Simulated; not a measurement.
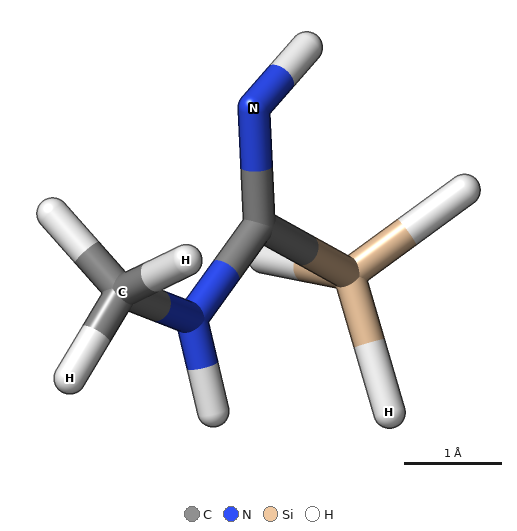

Fig. 1: The starting structure (stick view, seen at a tilt). Bond lengths as drawn: C–H 1.09 to 1.10 Å, C–N 1.28 to 1.44 Å, C–Si 1.90 Å, H–N 1.00 to 1.01 Å and H–Si 1.48 to 1.49 Å.

# Molecular dynamics of C$_{2}$H$_{8}$N$_{2}$Si (part 1 of 2)

- system: C$_{2}$H$_{8}$N$_{2}$Si
- method: RKS revPBE-d3bjatm/def2-SVP

The geometry comes from this level: PBE0-D4/def2-TZVP.

Input file
```yaml
crystal:
  periodic: [false, false, false]
  atoms:
    - {symbol: C, position_ang: [-1.668742, 1.280299, 0.140629]}
    - {symbol: N, position_ang: [-0.841021, 0.116929, 0.339208]}
    - {symbol: C, position_ang: [0.392166, 0.028710, -0.228691]}
    - {symbol: N, position_ang: [0.790772, 0.947401, -1.029223]}
    - {symbol: Si, position_ang: [1.386113, -1.543938, 0.140931]}
    - {symbol: H, position_ang: [-1.202446, 2.185719, 0.543006]}
    - {symbol: H, position_ang: [-1.827566, 1.443638, -0.926462]}
    - {symbol: H, position_ang: [-2.630507, 1.119657, 0.627308]}
    - {symbol: H, position_ang: [-1.045706, -0.483604, 1.116426]}
    - {symbol: H, position_ang: [1.712961, 0.739478, -1.398716]}
    - {symbol: H, position_ang: [1.092031, -2.576713, -0.885447]}
    - {symbol: H, position_ang: [1.033755, -2.094006, 1.480074]}
    - {symbol: H, position_ang: [2.828492, -1.198368, 0.095757]}
basis:
  gaussian: {orbitals: def2-SVP}
hamiltonian: {xc: {name: revPBE}, dispersion: d3bjatm}
md: {timestep: 0.5 fs, n_steps: 20, ensemble: nve, temperature: 1500, initial_velocities: maxwell_boltzmann, seed: 447}
```

Hardware: 4 threads of Arm Neoverse V2, 23 GiB of memory available, shared host.

Launched with:
```bash
dft run in.yaml --threads 4 --pin off --events-out ev --progress --plain --max-ram 10444MiB
```

Log
```
Functional definition: revPBE
  name "revPBE"
  cite "Zhang & Yang, Phys. Rev. Lett. 80, 890 (1998) doi:10.1103/PhysRevLett.80.890"
  cite "Perdew, Burke & Ernzerhof, Phys. Rev. Lett. 77, 3865 (1996) doi:10.1103/PhysRevLett.77.3865"
  parameter kappa = 1.245
  parameter beta = 0.06672455060314922
  exchange = pbe_x(kappa = kappa, mu = beta*pi^2/3)
  correlation = pbe_c(beta = beta)
1320 factors; their error is unknown
mean field evaluation 1: about -13041.7299 eV, gradient 6.6e1 eV
mean field evaluation 2: about -12971.1661 eV, gradient 1.6e2 eV
mean field evaluation 4: about -13050.1432 eV, gradient 2.9e1 eV
mean field evaluation 8: about -13052.0753 eV, gradient 2.8e-1 eV
mean field evaluation 16: about -13051.9809 eV, gradient 2.6e-3 eV
mean field -13051.98089403 eV, -479.6514509053 hartree, gradient 5.2e-5 eV, S^2 0.000000; 0 other end points of the search recorded, 0 dependent functions left out
the calculation of the forces begins
reference -13051.98094142 eV, -479.6514526467 hartree; 24, 24 occupied and 90, 90 virtual orbitals, 1320 factors
md step     0: t =     0.00 fs  T =  1500.0 K  F+E_penalty+E_count = -13052.68938948 eV  E_kin = 2.132790 eV  conserved = -13050.55659949 eV  (29 SCF iters)
these checks for a lower state are left out or cut short: starts, cluster_reference, orbital_swaps, neighbouring_geometries, increment
1320 factors; their error is unknown
mean field -13051.94663838 eV, -479.6501920332 hartree, gradient 8.0e-6 eV, S^2 0.000000; 0 other end points of the search recorded, 0 dependent functions left out
[... from here on the field's lines of each further geometry are left out, up to the last ...]
md step     1: t =     0.50 fs  T =  1477.8 K  F+E_penalty+E_count = -13052.65713042 eV  E_kin = 2.101172 eV  conserved = -13050.55595830 eV  (32 SCF iters, 3 dispersion substeps)
md step     2: t =     1.00 fs  T =  1417.6 K  F+E_penalty+E_count = -13052.57023707 eV  E_kin = 2.015575 eV  conserved = -13050.55466198 eV  (32 SCF iters, 3 dispersion substeps)
md step     3: t =     1.50 fs  T =  1332.5 K  F+E_penalty+E_count = -13052.44790139 eV  E_kin = 1.894690 eV  conserved = -13050.55321154 eV  (32 SCF iters, 3 dispersion substeps)
md step     4: t =     2.00 fs  T =  1238.1 K  F+E_penalty+E_count = -13052.31232796 eV  E_kin = 1.760336 eV  conserved = -13050.55199216 eV  (32 SCF iters, 3 dispersion substeps)
md step     5: t =     2.50 fs  T =  1147.4 K  F+E_penalty+E_count = -13052.18260197 eV  E_kin = 1.631394 eV  conserved = -13050.55120752 eV  (32 SCF iters, 3 dispersion substeps)
md step     6: t =     3.00 fs  T =  1069.3 K  F+E_penalty+E_count = -13052.07131526 eV  E_kin = 1.520447 eV  conserved = -13050.55086812 eV  (32 SCF iters, 3 dispersion substeps)
md step     7: t =     3.50 fs  T =  1008.0 K  F+E_penalty+E_count = -13051.98415751 eV  E_kin = 1.433299 eV  conserved = -13050.55085829 eV  (32 SCF iters, 3 dispersion substeps)
md step     8: t =     4.00 fs  T =   963.8 K  F+E_penalty+E_count = -13051.92150277 eV  E_kin = 1.370458 eV  conserved = -13050.55104495 eV  (32 SCF iters, 3 dispersion substeps)
md step     9: t =     4.50 fs  T =   934.7 K  F+E_penalty+E_count = -13051.88038494 eV  E_kin = 1.329031 eV  conserved = -13050.55135381 eV  (32 SCF iters, 3 dispersion substeps)
md step    10: t =     5.00 fs  T =   917.1 K  F+E_penalty+E_count = -13051.85570635 eV  E_kin = 1.303927 eV  conserved = -13050.55177887 eV  (31 SCF iters, 3 dispersion substeps)
md step    11: t =     5.50 fs  T =   906.0 K  F+E_penalty+E_count = -13051.84051792 eV  E_kin = 1.288182 eV  conserved = -13050.55233542 eV  (32 SCF iters, 3 dispersion substeps)
md step    12: t =     6.00 fs  T =   895.3 K  F+E_penalty+E_count = -13051.82603102 eV  E_kin = 1.273037 eV  conserved = -13050.55299362 eV  (32 SCF iters, 3 dispersion substeps)
md step    13: t =     6.50 fs  T =   878.3 K  F+E_penalty+E_count = -13051.80239332 eV  E_kin = 1.248792 eV  conserved = -13050.55360120 eV  (33 SCF iters, 3 dispersion substeps)
md step    14: t =     7.00 fs  T =   849.2 K  F+E_penalty+E_count = -13051.76129222 eV  E_kin = 1.207448 eV  conserved = -13050.55384466 eV  (33 SCF iters, 3 dispersion substeps)
md step    15: t =     7.50 fs  T =   807.0 K  F+E_penalty+E_count = -13051.70075060 eV  E_kin = 1.147403 eV  conserved = -13050.55334748 eV  (33 SCF iters, 3 dispersion substeps)
md step    16: t =     8.00 fs  T =   758.4 K  F+E_penalty+E_count = -13051.63038347 eV  E_kin = 1.078391 eV  conserved = -13050.55199262 eV  (33 SCF iters, 3 dispersion substeps)
md step    17: t =     8.50 fs  T =   718.8 K  F+E_penalty+E_count = -13051.57228825 eV  E_kin = 1.021971 eV  conserved = -13050.55031691 eV  (33 SCF iters, 3 dispersion substeps)
md step    18: t =     9.00 fs  T =   705.3 K  F+E_penalty+E_count = -13051.55231328 eV  E_kin = 1.002878 eV  conserved = -13050.54943529 eV  (31 SCF iters, 3 dispersion substeps)
md step    19: t =     9.50 fs  T =   726.8 K  F+E_penalty+E_count = -13051.58361457 eV  E_kin = 1.033457 eV  conserved = -13050.55015771 eV  (32 SCF iters, 3 dispersion substeps)
the calculation of the forces begins
reference -13050.92790204 eV, -479.6127541634 hartree; 24, 24 occupied and 90, 90 virtual orbitals, 1320 factors
1320 factors; their error is unknown
mean field evaluation 192: about -13050.9276 eV, gradient 3.4e-1 eV
mean field -13050.92785531 eV, -479.6127524460 hartree, gradient 1.9e-5 eV, S^2 0.000000; 1 other end points of the search recorded, 0 dependent functions left out
the calculation of the forces begins
reference -13050.92790204 eV, -479.6127541634 hartree; 24, 24 occupied and 90, 90 virtual orbitals, 1320 factors
md step    20: t =    10.00 fs  T =   775.8 K  F+E_penalty+E_count = -13051.65514912 eV  E_kin = 1.103009 eV  conserved = -13050.55213997 eV  (30 SCF iters, 3 dispersion substeps)
```

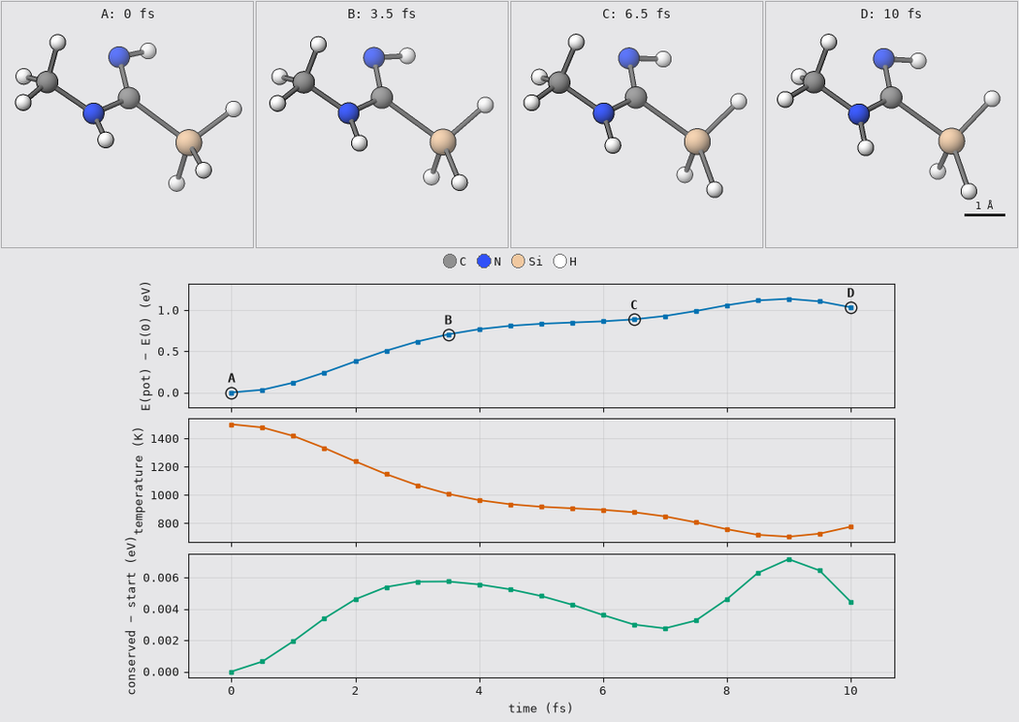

Fig. 2: Frames of the molecular dynamics (ball-and-stick, seen at a tilt) above the curves, on which the letters mark them. The trajectory kept here has 21 frames over 10 fs. The temperature starts at 1500 K, ranges from 705 to 1500 K and averages 813 K over the second half. The potential energy ends 1.034 eV above its first value. The conserved quantity stays within 0.0072 eV. After an unweighted best fit of the last frame on the first, the root-mean-square displacement is 0.26 Å, and H12 has moved furthest (0.43 Å).

```
Total energy: -13051.65519585 eV, -479.6394817180 hartree
Atom 0 at    -1.577405     1.239092     0.050297 Å, force    -1.274147     2.011484     3.428592 eV/Å
Atom 1 at    -0.868748     0.123239     0.480176 Å, force     0.799040    -0.019511    -0.567369 eV/Å
Atom 2 at     0.313105     0.079124    -0.133842 Å, force     2.552928    -2.062380    -0.712074 eV/Å
Atom 3 at     0.794882     0.879603    -1.079599 Å, force    -1.418709    -0.365323     1.619954 eV/Å
Atom 4 at     1.375218    -1.496501     0.129151 Å, force     0.382130    -1.435903    -1.689618 eV/Å
Atom 5 at    -1.008013     2.130155     0.455880 Å, force    -0.787421     0.003883    -0.324949 eV/Å
Atom 6 at    -1.538801     1.310004    -0.975025 Å, force    -0.194113     0.309361    -3.222676 eV/Å
Atom 7 at    -2.593122     1.191501     0.439989 Å, force    -0.647634     0.378539     0.073137 eV/Å
Atom 8 at    -1.193800    -0.619029     1.067463 Å, force    -0.293328    -0.375106     0.422317 eV/Å
Atom 9 at     1.708005     0.459613    -1.242136 Å, force     0.785151     0.277988    -0.639284 eV/Å
Atom 10 at     1.257378    -2.355666    -1.249793 Å, force     0.072976     0.888802     1.140598 eV/Å
Atom 11 at     1.028807    -2.658299     1.109971 Å, force     0.280615     0.875504     0.030539 eV/Å
Atom 12 at     2.785997    -0.899446     0.061145 Å, force    -0.257489    -0.487337     0.440832 eV/Å
Dipole moment:    -0.361557    -0.206922     0.465011 e Å
```

Trajectory as extended XYZ (Å, eV, eV/Å), 16 of the 21 frames kept, from step=0 to step=20
```
13
Properties=species:S:1:pos:R:3:forces:R:3 step=0 time_fs=0.0 energy=-13052.68939 temperature=1500.0
C    -1.6687    1.2803    0.1406    0.0107  -0.1903   0.0762
N    -0.8410    0.1169    0.3392   -0.4012   0.0223  -0.0256
C     0.3922    0.0287   -0.2287    0.2406  -0.5814   0.3500
N     0.7908    0.9474   -1.0292   -0.1030   1.1150  -0.6676
Si    1.3861   -1.5439    0.1409   -0.0228  -0.0891   0.0508
H    -1.2024    2.1857    0.5430    0.2295   0.5216   0.1850
H    -1.8276    1.4436   -0.9265   -0.0787   0.1364  -0.5688
H    -2.6305    1.1197    0.6273   -0.5226  -0.0469   0.2487
H    -1.0457   -0.4836    1.1164   -0.1542  -0.4085   0.5277
H     1.7130    0.7395   -1.3987    0.5657  -0.1271  -0.2408
H     1.0920   -2.5767   -0.8854   -0.0425  -0.2573  -0.2383
H     1.0338   -2.0940    1.4801   -0.0519  -0.1631   0.3101
H     2.8285   -1.1984    0.0958    0.3303   0.0684  -0.0074
13
Properties=species:S:1:pos:R:3:forces:R:3 step=1 time_fs=0.5 energy=-13052.65713 temperature=1477.8
C    -1.6608    1.2765    0.1388   -0.5228  -0.3334  -1.0205
N    -0.8411    0.1193    0.3450   -0.4751  -0.1214   0.0521
C     0.3833    0.0346   -0.2234    0.6200  -0.8662   0.3230
N     0.7904    0.9433   -1.0312    0.0474   1.0917  -0.7306
Si    1.3858   -1.5414    0.1394   -0.1141   0.0618   0.5125
H    -1.1873    2.1608    0.5400    0.3666   1.0090   0.3136
H    -1.8165    1.4360   -0.9621    0.0571   0.0376   0.4348
H    -2.6272    1.1150    0.6180   -0.5074   0.0151   0.2265
H    -1.0516   -0.4907    1.1131   -0.1630  -0.4110   0.5129
H     1.7182    0.7175   -1.3882    0.3947  -0.0534  -0.1929
H     1.1043   -2.5515   -0.8851   -0.1142  -0.5007  -0.5247
H     1.0248   -2.1398    1.4762    0.0449   0.0007   0.0574
H     2.8226   -1.1817    0.0885    0.3659   0.0703   0.0358
13
Properties=species:S:1:pos:R:3:forces:R:3 step=3 time_fs=1.5 energy=-13052.44790 temperature=1332.5
C    -1.6454    1.2686    0.1344   -1.5097  -0.4806  -2.4580
N    -0.8415    0.1238    0.3566   -0.6950  -0.5784   0.3939
C     0.3661    0.0458   -0.2125    1.4315  -1.3605   0.1848
N     0.7898    0.9356   -1.0355    0.4383   0.9314  -0.8243
Si    1.3851   -1.5364    0.1364   -0.2473   0.2972   1.3658
H    -1.1540    2.1191    0.5366    0.5365   1.7432   0.4739
H    -1.7936    1.4208   -1.0283    0.2204  -0.0602   1.8364
H    -2.6240    1.1060    0.6010   -0.3515   0.1617   0.1319
H    -1.0645   -0.5076    1.1100   -0.1290  -0.2642   0.3048
H     1.7308    0.6733   -1.3684   -0.0682   0.1392  -0.0669
H     1.1280   -2.5051   -0.8889   -0.2370  -0.9328  -1.0658
H     1.0076   -2.2309    1.4683    0.2287   0.3462  -0.3977
H     2.8135   -1.1478    0.0745    0.3823   0.0577   0.1212
13
Properties=species:S:1:pos:R:3:forces:R:3 step=4 time_fs=2.0 energy=-13052.31233 temperature=1238.1
C    -1.6382    1.2646    0.1315   -1.8898  -0.3718  -2.7929
N    -0.8419    0.1260    0.3625   -0.8243  -0.8674   0.6211
C     0.3579    0.0511   -0.2071    1.8485  -1.5660   0.0770
N     0.7896    0.9321   -1.0378    0.6216   0.8069  -0.8311
Si    1.3847   -1.5338    0.1351   -0.2907   0.3571   1.6951
H    -1.1355    2.1042    0.5365    0.5094   1.8912   0.4627
H    -1.7814    1.4131   -1.0555    0.2582  -0.0735   2.2568
H    -2.6238    1.1020    0.5931   -0.2315   0.2400   0.0712
H    -1.0715   -0.5172    1.1097   -0.0922  -0.1353   0.1465
H     1.7372    0.6516   -1.3588   -0.3031   0.2459  -0.0114
H     1.1390   -2.4850   -0.8943   -0.2776  -1.0823  -1.2761
H     0.9996   -2.2755    1.4632    0.3086   0.5131  -0.5810
H     2.8104   -1.1306    0.0678    0.3630   0.0421   0.1621
```

The run behind this (13 atoms in its input) took 24 s of wall time on 4 threads of Arm Neoverse V2. The machine was shared, so the time is rough. The program was a development build.
